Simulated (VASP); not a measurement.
# Atoms in KErS₂

KErS₂ (space group R3̄m, No. 166), a = 4.016 Å and c = 22.074 Å. The picture shows the structure after relaxing cell and atoms with PBE in VASP.

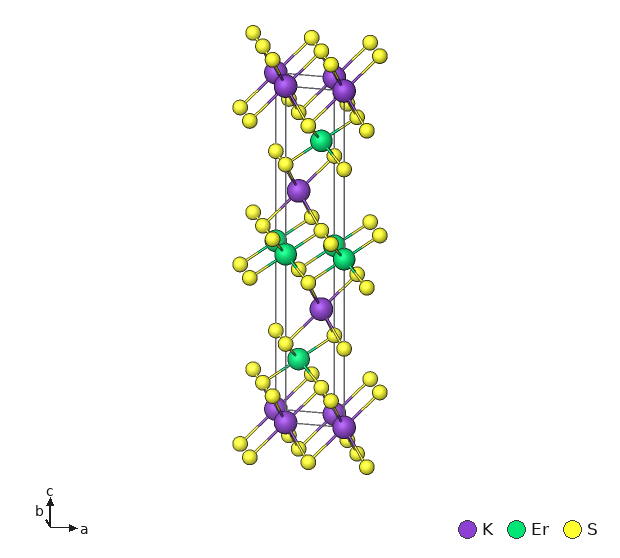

The frame is the conventional cell. Atoms beyond the cell are drawn where they complete the neighbours of those inside.

**How many S atoms surround each K, and how far away?** Six S, 3.20 Å away.

**How many S atoms surround each Er, and how are they arranged?** Six S, at the corners of an octahedron, 2.75 Å away.

Run time: 1.8 min on 8 MPI ranks of Intel Xeon Platinum 8375C at 2.90GHz (Ice Lake), shared host (VASP, cell relaxation, PBE, spin-polarised, KErS2, 4 atoms, k-mesh 6×6×6, cutoff 450 eV).
